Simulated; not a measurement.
# TiSi: one candidate structure, part 3 of 3

Aim: relax TiSi from this start, structure reported for this formula (Pmm2, No. 25), and see where it ends.

DFT PBE, scalar-relativistic, plane waves, PAW. Earlier steps stand in the parts before.

**4. The relaxation**

input.yaml

```yaml
crystal:
  lattice:
    - [1.8557094774, -2.0516084557, 0.0]
    - [1.8557094774, 2.0516084557, 0.0]
    - [0.0, 0.0, 3.8193214436]
  atoms:
    - { symbol: Ti, position: [0.5, 0.5, 0.0] }
    - { symbol: Si, position: [0.0, 0.0, 0.5] }
basis:
  ecutwfc: 420
kpoints:
  mp_grid: { grid: [20, 20, 14] }
hamiltonian:
  xc: pbe
scf:
  occupations: { method: gaussian, width: 0.1 }
output:
  forces: true
  stress: true
  eigenvalues: true
relax:
  adjacent_minimum: "off"
  f_tol: 0.01
  max_steps: 80
  cell: { stress_tol: 0.05 }
```

Started as:

```console
> dft run input.yaml --threads 1 --pin off --max-ram 2560MiB --backend cpu --events-out ev --progress --plain --runs-dir out
```

The program printed:

```text
Warning: RAYON_NUM_THREADS=1 ignored (pool sized by the plan → 1); use --threads N
Engine: dft, x86_64-unknown-linux-gnu
Pseudopotentials: kind: paw
Pseudopotential: Ti, paw, valence charge 12, recommended cutoff 420 eV (normal), Ti.paw
Pseudopotential: Si, paw, valence charge 4, recommended cutoff 420 eV (normal), Si.paw
Functional definition: PBE
  parameter kappa = 0.804
  parameter beta = 0.06672455060314922
  exchange = pbe_x(kappa = kappa, mu = beta*pi^2/3)
  correlation = pbe_c(beta = beta)
Crystal: 2 atoms, lattice volume = 29.082 Å³
Basis set: ecut = 420 eV, 577 PW (Γ), exchange–correlation on 40×40×54 points (8 copies of the dense FFT grid, shifted against one another)
Bands: 12, of which v1, the nominal top of the filled ones, is band 8 counted from 1 (7 counted from 0)
Symmetry: 8 space group operations
Space group: Cmmm (ITA 65), of the structure as read, at distance tolerance 3.1e-5 Å
k-points: 888 of 5600
Non-local potential: Ti, projectors of the file, l = 0: 3, l = 1: 2, l = 2: 3, l = 3: 1
Non-local potential: Si, projectors of the file, l = 0: 2, l = 1: 2, l = 2: 2
PAW form: soft (Blöchl's): semilocal exchange-correlation on the pseudo side does not see the compensation charge
PAW one-centre angular grid: Ti, 590 points (default); XC on 64 Gauss nodes
PAW one-centre angular grid: Si, 110 points (default); XC on 64 Gauss nodes
Initial density: superposition of atomic densities (neutral atoms: chi_scale 0, normalization atom), corrected by the library's trained network
Initial wavefunctions: pseudopotential atomic-orbital guess
Functional: x = pbe(κ = 0.804, μ = 0.2195149727645171), c = pbe(β = 0.06672455060314922)
SCF iter   1: F=—  HF=-3136.539337 eV  |F-HF|=—  |Δ(HF+E_count)|=         —  Δρ=3.40e-3  dr2=2.07e-3  ethr=1.77e-3  ⟨swp⟩=5.0  Hψ=56811  notcnv=0
preconditioner: auto → none  [metal: Δε(μ)=0.002 eV  Ē_g=6.233 eV  σ=0.100 eV  W_gap=0.01  n_scr=6 (ndim 8)  ℏωp=19.5 eV  f_vac=0.000  D(μ)=1.04/eV (n_scr^D=6)  sad-step TF]
SCF iter   2: F=—  HF=-3136.538888 eV  |F-HF|=—  |Δ(HF+E_count)|=   4.50e-4  Δρ=1.82e-3  dr2=6.39e-4  ethr=1.29e-5  ⟨swp⟩=1.5  Hψ=18647  notcnv=0
SCF iter   3: F=—  HF=-3136.538881 eV  |F-HF|=—  |Δ(HF+E_count)|=   6.32e-6  Δρ=1.63e-4  dr2=8.63e-6  ethr=3.99e-6  ⟨swp⟩=2.5  Hψ=15871  notcnv=0
SCF iter   4: F=—  HF=-3136.538839 eV  |F-HF|=—  |Δ(HF+E_count)|=   4.20e-5  Δρ=5.19e-5  dr2=1.75e-6  ethr=5.39e-8  ⟨swp⟩=2.0  Hψ=14212  notcnv=0
iter 5 did not close the SCF: its close was put off for the readings that it lacked (scf_convergence_deferred on its scf_iter line)
SCF iter   5: F=-3136.538839 eV  HF=-3136.538839 eV  |F-HF|=1.14e-9  |Δ(HF+E_count)|=   4.66e-7  Δρ=7.10e-6  dr2=7.15e-9  ethr=1.09e-8  ⟨swp⟩=2.1  Hψ=13616  notcnv=0
SCF iter   6: F=-3136.538839 eV  HF=-3136.538839 eV  |F-HF|=1.05e-9  |Δ(HF+E_count)|=   4.89e-9  Δρ=2.16e-6  dr2=1.29e-9  ethr=4.47e-11  ⟨swp⟩=1.3  Hψ=32385  notcnv=0
SCF 1 converged in 6 iterations: F = -3136.538839 eV  dr2 = 1.29e-9
relax step   1: F+E_penalty+E_count = -3136.53883880 eV  Δ(F+E_penalty+E_count) = +0.000e0 eV  max|allowed force component| = 6.360e-30 eV/Å  Δτ_max = 0.0000 Å  P = +0.084 GPa  Ω = 29.082 Å³  (6 SCF iters, dr2 threshold 1.00e-7 eV, accepted)
Crystal: 2 atoms, lattice volume = 29.134 Å³
Initial density: handed on by an earlier stage of this run
Initial wavefunctions: those handed on with the density
iter 1 solved again at ethr=1.13e-6 eV; its pass at ethr=3.10e-3 eV (dr2=1.81e-4 eV) is discarded
SCF iter   1: F=—  HF=-3136.541132 eV  |F-HF|=—  |Δ(HF+E_count)|=         —  Δρ=1.05e-3  dr2=1.76e-4  ethr=1.13e-6  ⟨swp⟩=2.0  Hψ=69882  notcnv=0
preconditioner: auto → none  [metal: Δε(μ)=0.007 eV  Ē_g=6.216 eV  σ=0.100 eV  W_gap=0.04  n_scr=6 (ndim 8)  ℏωp=19.5 eV  f_vac=0.000  D(μ)=1.07/eV (n_scr^D=6)]
SCF iter   2: F=—  HF=-3136.541085 eV  |F-HF|=—  |Δ(HF+E_count)|=   4.73e-5  Δρ=4.87e-4  dr2=2.84e-5  ethr=1.10e-6  ⟨swp⟩=1.0  Hψ=10692  notcnv=0
SCF iter   3: F=—  HF=-3136.541090 eV  |F-HF|=—  |Δ(HF+E_count)|=   4.46e-6  Δρ=6.41e-5  dr2=6.06e-7  ethr=1.78e-7  ⟨swp⟩=1.4  Hψ=11907  notcnv=0
iter 4 did not close the SCF: its close was put off for the readings that it lacked (scf_convergence_deferred on its scf_iter line)
SCF iter   4: F=-3136.541090 eV  HF=-3136.541090 eV  |F-HF|=7.56e-9  |Δ(HF+E_count)|=   1.26e-7  Δρ=1.16e-5  dr2=2.67e-8  ethr=3.79e-9  ⟨swp⟩=2.2  Hψ=14232  notcnv=0
iter 5 did not close the SCF: its close was put off for the readings that it lacked (scf_convergence_deferred on its scf_iter line)
SCF iter   5: F=-3136.541090 eV  HF=-3136.541090 eV  |F-HF|=1.11e-10  |Δ(HF+E_count)|=  1.48e-10  Δρ=2.38e-6  dr2=7.84e-10  ethr=1.67e-10  ⟨swp⟩=2.1  Hψ=14682  notcnv=0
SCF iter   6: F=-3136.541090 eV  HF=-3136.541090 eV  |F-HF|=4.55e-13  |Δ(HF+E_count)|=  7.23e-11  Δρ=2.43e-7  dr2=7.26e-12  ethr=4.90e-12  ⟨swp⟩=1.0  Hψ=31699  notcnv=0
SCF 2 converged in 6 iterations: F = -3136.541090 eV  dr2 = 7.26e-12
relax step   2: F+E_penalty+E_count = -3136.54108965 eV  Δ(F+E_penalty+E_count) = -2.251e-3 eV  max|allowed force component| = 2.111e-29 eV/Å  Δτ_max = 0.0000 Å  P = -0.056 GPa  Ω = 29.134 Å³  energy of the carried Pulay correction = -1.200e-5 eV  (6 SCF iters, dr2 threshold 2.00e-7 eV, accepted)
Crystal: 2 atoms, lattice volume = 28.857 Å³
Basis set: ecut = 420 eV, 567 PW (Γ), exchange–correlation on 40×40×54 points (8 copies of the dense FFT grid, shifted against one another)
iter 1 solved again at ethr=2.37e-5 eV; its pass at ethr=3.10e-3 eV (dr2=3.79e-3 eV) is discarded
SCF iter   1: F=—  HF=-3136.538391 eV  |F-HF|=—  |Δ(HF+E_count)|=         —  Δρ=4.58e-3  dr2=3.84e-3  ethr=2.37e-5  ⟨swp⟩=1.0  Hψ=72846  notcnv=0
preconditioner: auto → none  [metal: Δε(μ)=0.003 eV  Ē_g=6.269 eV  σ=0.100 eV  W_gap=0.02  n_scr=6 (ndim 8)  ℏωp=19.6 eV  f_vac=0.000  D(μ)=1.24/eV (n_scr^D=6)]
SCF iter   2: F=—  HF=-3136.537935 eV  |F-HF|=—  |Δ(HF+E_count)|=   4.56e-4  Δρ=2.05e-3  dr2=5.45e-4  ethr=2.37e-5  ⟨swp⟩=1.1  Hψ=10715  notcnv=0
SCF iter   3: F=—  HF=-3136.537966 eV  |F-HF|=—  |Δ(HF+E_count)|=   3.05e-5  Δρ=3.22e-4  dr2=1.24e-5  ethr=3.41e-6  ⟨swp⟩=2.0  Hψ=13552  notcnv=0
SCF iter   4: F=—  HF=-3136.537929 eV  |F-HF|=—  |Δ(HF+E_count)|=   3.63e-5  Δρ=6.60e-5  dr2=6.59e-7  ethr=7.73e-8  ⟨swp⟩=2.3  Hψ=14820  notcnv=0
iter 5 did not close the SCF: its close was put off for the readings that it lacked (scf_convergence_deferred on its scf_iter line)
SCF iter   5: F=-3136.537929 eV  HF=-3136.537929 eV  |F-HF|=6.09e-10  |Δ(HF+E_count)|=   8.06e-8  Δρ=1.04e-5  dr2=1.33e-8  ethr=4.12e-9  ⟨swp⟩=2.4  Hψ=15325  notcnv=0
SCF iter   6: F=-3136.537929 eV  HF=-3136.537929 eV  |F-HF|=3.18e-11  |Δ(HF+E_count)|=   3.00e-9  Δρ=8.42e-7  dr2=1.11e-10  ethr=8.29e-11  ⟨swp⟩=1.4  Hψ=32494  notcnv=0
the search or the solves at the SCF's close seem to have found levels that the self-consistency loop had missed (the run counts 2). By its estimate they hold under 1e-12 electrons; where the run keeps them, the occupations were computed again with them
SCF 3 converged in 6 iterations: F = -3136.537929 eV  dr2 = 1.11e-10
relax step   3: F+E_penalty+E_count = -3136.53792943 eV  Δ(F+E_penalty+E_count) = +3.160e-3 eV  max|allowed force component| = 0.000e0 eV/Å  Δτ_max = 0.0000 Å  P = +2.164 GPa  Ω = 28.857 Å³  energy of the carried Pulay correction = +2.513e-5 eV  (6 SCF iters, dr2 threshold 2.00e-7 eV, rejected (line search))
Crystal: 2 atoms, lattice volume = 29.304 Å³
iter 1 solved again at ethr=8.28e-6 eV; its pass at ethr=3.10e-3 eV (dr2=1.32e-3 eV) is discarded
SCF iter   1: F=—  HF=-3136.542999 eV  |F-HF|=—  |Δ(HF+E_count)|=         —  Δρ=2.87e-3  dr2=1.34e-3  ethr=8.28e-6  ⟨swp⟩=1.9  Hψ=73212  notcnv=0
preconditioner: auto → none  [metal: Δε(μ)=0.008 eV  Ē_g=6.176 eV  σ=0.100 eV  W_gap=0.04  n_scr=6 (ndim 8)  ℏωp=19.4 eV  f_vac=0.000  D(μ)=1.13/eV (n_scr^D=6)]
SCF iter   2: F=—  HF=-3136.542850 eV  |F-HF|=—  |Δ(HF+E_count)|=   1.49e-4  Δρ=1.31e-3  dr2=2.19e-4  ethr=8.28e-6  ⟨swp⟩=1.0  Hψ=10671  notcnv=0
SCF iter   3: F=—  HF=-3136.542859 eV  |F-HF|=—  |Δ(HF+E_count)|=   9.10e-6  Δρ=1.55e-4  dr2=2.35e-6  ethr=1.37e-6  ⟨swp⟩=1.9  Hψ=13335  notcnv=0
SCF iter   4: F=—  HF=-3136.542816 eV  |F-HF|=—  |Δ(HF+E_count)|=   4.23e-5  Δρ=2.49e-5  dr2=1.09e-7  ethr=1.47e-8  ⟨swp⟩=2.4  Hψ=15768  notcnv=0
SCF iter   5: F=—  HF=-3136.542817 eV  |F-HF|=—  |Δ(HF+E_count)|=   3.56e-8  Δρ=4.85e-6  dr2=6.71e-9  ethr=6.78e-10  ⟨swp⟩=2.1  Hψ=14281  notcnv=0
SCF iter   6: F=—  HF=-3136.542817 eV  |F-HF|=—  |Δ(HF+E_count)|=   1.64e-9  Δρ=6.33e-7  dr2=9.82e-11  ethr=4.19e-11  ⟨swp⟩=2.3  Hψ=15579  notcnv=0
SCF iter   7: F=-3136.542817 eV  HF=-3136.542817 eV  |F-HF|=4.55e-13  |Δ(HF+E_count)|=  2.27e-11  Δρ=1.19e-7  dr2=1.47e-12  ethr=1.00e-12  ⟨swp⟩=5.0  Hψ=41039  notcnv=0
SCF 4 converged in 7 iterations: F = -3136.542817 eV  dr2 = 1.47e-12
relax step   4: F+E_penalty+E_count = -3136.54281650 eV  Δ(F+E_penalty+E_count) = -1.727e-3 eV  max|allowed force component| = 1.262e-29 eV/Å  Δτ_max = 0.0000 Å  P = -0.576 GPa  Ω = 29.304 Å³  energy of the carried Pulay correction = -4.527e-5 eV  (7 SCF iters, accepted)
Crystal: 2 atoms, lattice volume = 29.209 Å³
iter 1 solved again at ethr=2.45e-7 eV; its pass at ethr=3.10e-3 eV (dr2=3.93e-5 eV) is discarded
SCF iter   1: F=—  HF=-3136.543251 eV  |F-HF|=—  |Δ(HF+E_count)|=         —  Δρ=5.46e-4  dr2=4.68e-5  ethr=2.45e-7  ⟨swp⟩=2.0  Hψ=69722  notcnv=0
preconditioner: auto → none  [metal: Δε(μ)=0.007 eV  Ē_g=6.201 eV  σ=0.100 eV  W_gap=0.04  n_scr=6 (ndim 8)  ℏωp=19.4 eV  f_vac=0.000  D(μ)=1.16/eV (n_scr^D=6)]
SCF iter   2: F=—  HF=-3136.543205 eV  |F-HF|=—  |Δ(HF+E_count)|=   4.66e-5  Δρ=2.49e-4  dr2=7.68e-6  ethr=2.45e-7  ⟨swp⟩=1.1  Hψ=10933  notcnv=0
iter 3 did not close the SCF: its close was put off for the readings that it lacked (scf_convergence_deferred on its scf_iter line)
SCF iter   3: F=-3136.543205 eV  HF=-3136.543205 eV  |F-HF|=1.77e-8  |Δ(HF+E_count)|=   3.29e-7  Δρ=3.18e-5  dr2=1.30e-7  ethr=4.80e-8  ⟨swp⟩=1.3  Hψ=11415  notcnv=0
iter 4 did not close the SCF: its close was put off for the readings that it lacked (scf_convergence_deferred on its scf_iter line)
SCF iter   4: F=-3136.543205 eV  HF=-3136.543205 eV  |F-HF|=3.62e-10  |Δ(HF+E_count)|=   2.84e-8  Δρ=5.25e-6  dr2=4.06e-9  ethr=8.12e-10  ⟨swp⟩=2.1  Hψ=13822  notcnv=0
iter 5 did not close the SCF: its close was put off for the readings that it lacked (scf_convergence_deferred on its scf_iter line)
SCF iter   5: F=-3136.543205 eV  HF=-3136.543205 eV  |F-HF|=9.91e-11  |Δ(HF+E_count)|=  8.28e-10  Δρ=9.57e-7  dr2=2.09e-10  ethr=2.54e-11  ⟨swp⟩=2.2  Hψ=14698  notcnv=0
SCF iter   6: F=-3136.543205 eV  HF=-3136.543205 eV  |F-HF|=6.37e-12  |Δ(HF+E_count)|=  3.82e-11  Δρ=1.71e-7  dr2=8.09e-12  ethr=1.30e-12  ⟨swp⟩=1.0  Hψ=31062  notcnv=0
SCF 5 converged in 6 iterations: F = -3136.543205 eV  dr2 = 8.09e-12
relax step   5: F+E_penalty+E_count = -3136.54320521 eV  Δ(F+E_penalty+E_count) = -3.887e-4 eV  max|allowed force component| = 6.212e-30 eV/Å  Δτ_max = 0.0000 Å  P = -0.029 GPa  Ω = 29.209 Å³  energy of the carried Pulay correction = -3.018e-5 eV  (6 SCF iters, dr2 threshold 2.00e-7 eV, accepted)
Crystal: 2 atoms, lattice volume = 29.205 Å³
iter 1 solved again at ethr=2.69e-9 eV; its pass at ethr=3.10e-3 eV (dr2=4.31e-7 eV) is discarded
SCF iter   1: F=—  HF=-3136.543249 eV  |F-HF|=—  |Δ(HF+E_count)|=         —  Δρ=4.12e-5  dr2=5.30e-7  ethr=2.69e-9  ⟨swp⟩=2.0  Hψ=67228  notcnv=0
preconditioner: auto → none  [metal: Δε(μ)=0.007 eV  Ē_g=6.201 eV  σ=0.100 eV  W_gap=0.04  n_scr=6 (ndim 8)  ℏωp=19.4 eV  f_vac=0.000  D(μ)=1.17/eV (n_scr^D=6)]
SCF iter   2: F=—  HF=-3136.543207 eV  |F-HF|=—  |Δ(HF+E_count)|=   4.18e-5  Δρ=1.58e-5  dr2=3.39e-8  ethr=2.69e-9  ⟨swp⟩=2.0  Hψ=13932  notcnv=0
iter 3 did not close the SCF: its close was put off for the readings that it lacked (scf_convergence_deferred on its scf_iter line)
SCF iter   3: F=-3136.543207 eV  HF=-3136.543207 eV  |F-HF|=3.14e-10  |Δ(HF+E_count)|=  7.75e-10  Δρ=5.07e-6  dr2=2.80e-9  ethr=2.12e-10  ⟨swp⟩=1.1  Hψ=11086  notcnv=0
iter 4 did not close the SCF: its close was put off for the readings that it lacked (scf_convergence_deferred on its scf_iter line)
SCF iter   4: F=-3136.543207 eV  HF=-3136.543207 eV  |F-HF|=1.00e-11  |Δ(HF+E_count)|=  5.23e-10  Δρ=6.82e-7  dr2=4.89e-11  ethr=1.75e-11  ⟨swp⟩=2.0  Hψ=14052  notcnv=0
iter 5 did not close the SCF: its close was put off for the readings that it lacked (scf_convergence_deferred on its scf_iter line)
SCF iter   5: F=-3136.543207 eV  HF=-3136.543207 eV  |F-HF|=4.55e-13  |Δ(HF+E_count)|=  1.73e-11  Δρ=1.37e-7  dr2=2.31e-12  ethr=1.00e-12  ⟨swp⟩=1.2  Hψ=11118  notcnv=0
SCF iter   6: F=-3136.543207 eV  HF=-3136.543207 eV  |F-HF|=9.09e-13  |Δ(HF+E_count)|=    0.00e0  Δρ=1.16e-8  dr2=2.57e-14  ethr=1.00e-12  ⟨swp⟩=1.0  Hψ=24895  notcnv=0
SCF 6 converged in 6 iterations: F = -3136.543207 eV  dr2 = 2.57e-14
relax step   6: F+E_penalty+E_count = -3136.54320737 eV  Δ(F+E_penalty+E_count) = -2.163e-6 eV  max|allowed force component| = 6.212e-30 eV/Å  Δτ_max = 0.0000 Å  P = -0.001 GPa  Ω = 29.205 Å³  energy of the carried Pulay correction = -2.952e-5 eV  (6 SCF iters, dr2 threshold 8.54e-9 eV, accepted)
Initial wavefunctions: pseudopotential atomic-orbital guess (no wavefunctions were taken with the density)
iter 1 solved again at ethr=3.00e-8 eV; its pass at ethr=3.10e-3 eV (dr2=4.80e-6 eV) is discarded
SCF iter   1: F=—  HF=-3136.543285 eV  |F-HF|=—  |Δ(HF+E_count)|=         —  Δρ=1.38e-4  dr2=1.28e-7  ethr=3.00e-8  ⟨swp⟩=2.9  Hψ=85078  notcnv=0
preconditioner: auto → none  [metal: Δε(μ)=0.006 eV  Ē_g=6.201 eV  σ=0.100 eV  W_gap=0.04  n_scr=6 (ndim 8)  ℏωp=19.4 eV  f_vac=0.000  D(μ)=1.17/eV (n_scr^D=6)]
SCF iter   2: F=—  HF=-3136.543252 eV  |F-HF|=—  |Δ(HF+E_count)|=   3.28e-5  Δρ=6.89e-5  dr2=3.19e-8  ethr=8.03e-10  ⟨swp⟩=2.0  Hψ=13552  notcnv=0
SCF iter   3: F=—  HF=-3136.543255 eV  |F-HF|=—  |Δ(HF+E_count)|=   2.92e-6  Δρ=3.17e-6  dr2=2.53e-9  ethr=1.99e-10  ⟨swp⟩=2.1  Hψ=13903  notcnv=0
SCF iter   4: F=—  HF=-3136.543255 eV  |F-HF|=—  |Δ(HF+E_count)|=   3.46e-9  Δρ=5.50e-7  dr2=1.12e-10  ethr=1.58e-11  ⟨swp⟩=2.0  Hψ=13244  notcnv=0
iter 5 did not close the SCF: its close was put off for the readings that it lacked (scf_convergence_deferred on its scf_iter line)
SCF iter   5: F=-3136.543255 eV  HF=-3136.543255 eV  |F-HF|=1.36e-12  |Δ(HF+E_count)|=  8.19e-12  Δρ=1.32e-7  dr2=4.70e-12  ethr=1.00e-12  ⟨swp⟩=1.6  Hψ=11737  notcnv=0
SCF iter   6: F=-3136.543255 eV  HF=-3136.543255 eV  |F-HF|=4.55e-13  |Δ(HF+E_count)|=  4.55e-13  Δρ=2.13e-8  dr2=6.98e-14  ethr=1.00e-12  ⟨swp⟩=3.9  Hψ=37112  notcnv=0
SCF 7 converged in 6 iterations: F = -3136.543255 eV  dr2 = 6.98e-14
relax step   7: F+E_penalty+E_count = -3136.54325467 eV  Δ(F+E_penalty+E_count) = -4.729e-5 eV  max|allowed force component| = 6.311e-30 eV/Å  Δτ_max = 0.0000 Å  P = +0.002 GPa  Ω = 29.205 Å³  stress off target by 8.28e-3 GPa  SCF on the basis re-selected at this cell (its energy is not comparable with the rows above)  (6 SCF iters)
basis re-selected at this cell: Δ(F+E_penalty+E_count) = -4.729e-5 eV, ΔP = +0.003 GPa vs the last step (what re-selecting the basis moved, of the pressure what is left beyond the Pulay correction that the steps carried, after the strain that the cell walked since its last selection, with what the two solves' SCF thresholds leave and, on support functions, any second-order correction that the steps lacked; it is no measure of the basis error at this ecutwfc). This SCF's stress stands 8.28e-3 GPa from its target on what of the cell is left free (relax.cell.stress_tol is 5.00e-2 GPa) and its largest allowed force component is 6.31e-30 eV/Å (relax.f_tol is 1.00e-2 eV/Å): within both
SCF converged after 6 iterations
Free energy (F): -3136.543255 eV
Harris-Foulkes:  -3136.543255 eV  (|F-HF|=4.55e-13)
Internal energy: -3136.537423 eV  (E = F + TS)
E sigma→0 (E₀):  -3136.540339 eV
Entropy (-TS):   -0.005832 eV (-2.916 meV/atom)
Fermi energy:    13.426549 eV
--- Per-component energies (eV) ---
  E_band       = -127.915861
  E_kinetic    = 316.798246
  E_local      = -958.949286  (includes V_loc(G=0)·N_el)
  E_nonlocal   = 33.855631
  E_hartree    = 413.019073
  E_xc         = -154.731179
  E_vxc        = -171.531906  (∫ρ·V_xc dr)
  E_paw        = -1560.779929  (= ΣΔE_a)
  E_vpaw       = -174.126830  (= ΣTr[D̂ρ^β])
  E_aug_tail   = 0.000142  (compensation charges beyond the density's cutoff)
  E_ewald      = -1225.750121
  E_smearing   = -0.005832  (= −TS)
  E_closure    = 0.000000  (closes the sum)
  Σ components = -3136.543255   (vs F -3136.543255, Δ=0.00e0)
--- Forces (eV/Å), atoms counted from 1 ---
  atom   1  Ti     0.00000000     0.00000000     0.00000000
  atom   2  Si     0.00000000     0.00000000     0.00000000
  max |Σ_I F_I| component: 1.26e-29 eV/Å
--- Stress (GPa, compression-positive) ---
       -0.006040       0.000000       0.000000
        0.000000       0.008275       0.000000
        0.000000       0.000000       0.004528
  P = ⅓ Tr σ = 0.0023 GPa (0.023 kbar)
--- Band table (eV; the first three rows and the last of 888) ---
  k-point 0: bands = ["-43.2634", "-19.6808", "-19.2577", "-19.1564", "1.6510", "10.9889", "11.6606", "12.2439", "15.1138", "15.7406", "16.4004", "18.6343"]
  k-point 1: bands = ["-43.2633", "-19.6829", "-19.2576", "-19.1563", "1.6991", "10.4963", "12.0695", "12.2574", "15.0394", "15.6985", "16.4040", "18.7771"]
  k-point 2: bands = ["-43.2631", "-19.6887", "-19.2573", "-19.1561", "1.8401", "9.7298", "12.2955", "12.6032", "14.8529", "15.5881", "16.4136", "19.1659"]
  k-point 887: bands = ["-43.1227", "-19.7158", "-19.6478", "-19.5694", "8.6043", "9.5948", "9.9746", "10.3398", "15.5577", "15.9810", "16.0982", "17.4718"]
--- Relaxed structure (6 steps of the walk, 5 accepted, 1 SCFs on fresh bases) ---
  F+E_penalty+E_count = -3136.54325467 eV   max|allowed force component| = 6.311e-30 eV/Å   (the final SCF, on the basis selected at the relaxed cell)
  cell:  # Å, volume = 29.2051 Å³
    - [1.8231948942077516, -2.099167246590996, 0.0]
    - [1.8231948942077516, 2.099167246590996, 0.0]
    - [0.0, 0.0, 3.8154686468494647]
  atoms:
    - { symbol: Ti, position: [0.5, 0.5, 0.0] }
    - { symbol: Si, position: [0.0, 0.0, 0.49999999999999994] }
```

Run time: 68 s. Hardware: 1 thread of Intel Xeon 6975P-C (Granite Rapids), shared host; peak memory 0.67 GiB.

Relaxation path:

```
step  E - E(step 1) (eV/cell)  largest force component (eV/Å)  pressure (GPa)  volume (Å³)
   1                   0.0000                          0.0000            0.08        29.08
   2                  -0.0023                          0.0000           -0.06        29.13
   3                   0.0009                          0.0000            2.16        28.86
   4                  -0.0040                          0.0000           -0.58        29.30
   5                  -0.0044                          0.0000           -0.03        29.21
   6                  -0.0044                          0.0000            0.00        29.21
   7                  -0.0044                          0.0000            0.00        29.21
```

Step 1 is the start. Step 7 repeats the geometry before it on a plane-wave basis chosen anew for that cell, so its energy need not be comparable with the rows above. Step 3 was tried and not accepted.

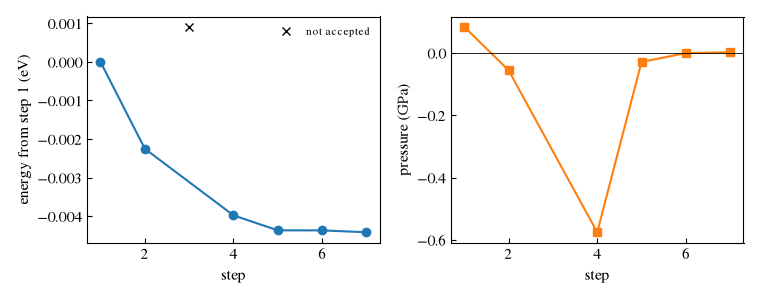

Energy and pressure along the relaxation.

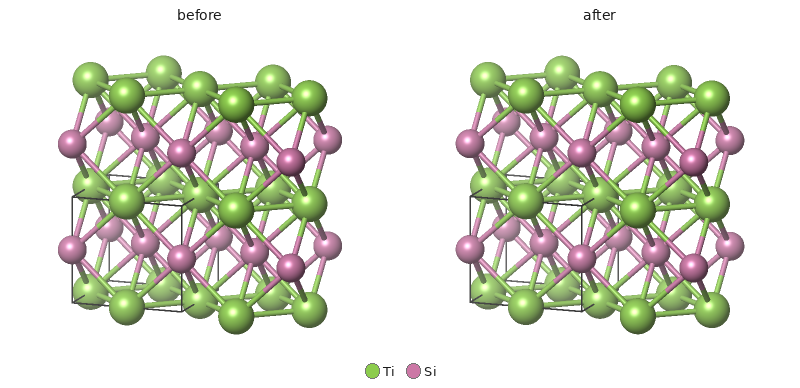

The structure before (left) and after (right) the relaxation, drawn at the same scale. The change is too small to see at this scale.

Lengths and angles in the start's conventional setting:

|  | before | after | change |
| --- | --- | --- | --- |
| a (Å) | 3.711 | 3.646 | -1.8 % |
| b (Å) | 4.103 | 4.198 | +2.3 % |
| c (Å) | 3.819 | 3.815 | -0.1 % |
| volume (Å³/atom) | 14.54 | 14.60 | +0.4 % |
| shortest distance (Å) | 2.663 | 2.639 | -0.9 % |
| space group (0.01 Å) | Cmmm | Cmmm | same |

The run keeps the 8 symmetry operations of the start, so it could not have lowered the symmetry.

**5. Results**

This closing draws on all 3 parts. Changes of volume or cell count from the first structure of part 1.

Formation energies count from the elements, computed with the same settings in runs not shown here.

```
                          quantity                                                                      value
               cell (conventional)  a = 3.646 Å, b = 4.198 Å, c = 3.815 Å, α = 90.00°, β = 90.00°, γ = 90.00°
                       space group                                                              Cmmm (No. 65)
                            volume                                                              14.60 Å³/atom
                   gap on the mesh                                                               none (metal)
formation energy from the elements                                                             -0.532 eV/atom
```

What this shows: The structure ended in another space group than at the start: Pmm2 to Cmmm. With -0.53 eV/atom it lies under the elements, which doesn't yet make it stable against other compounds of them.
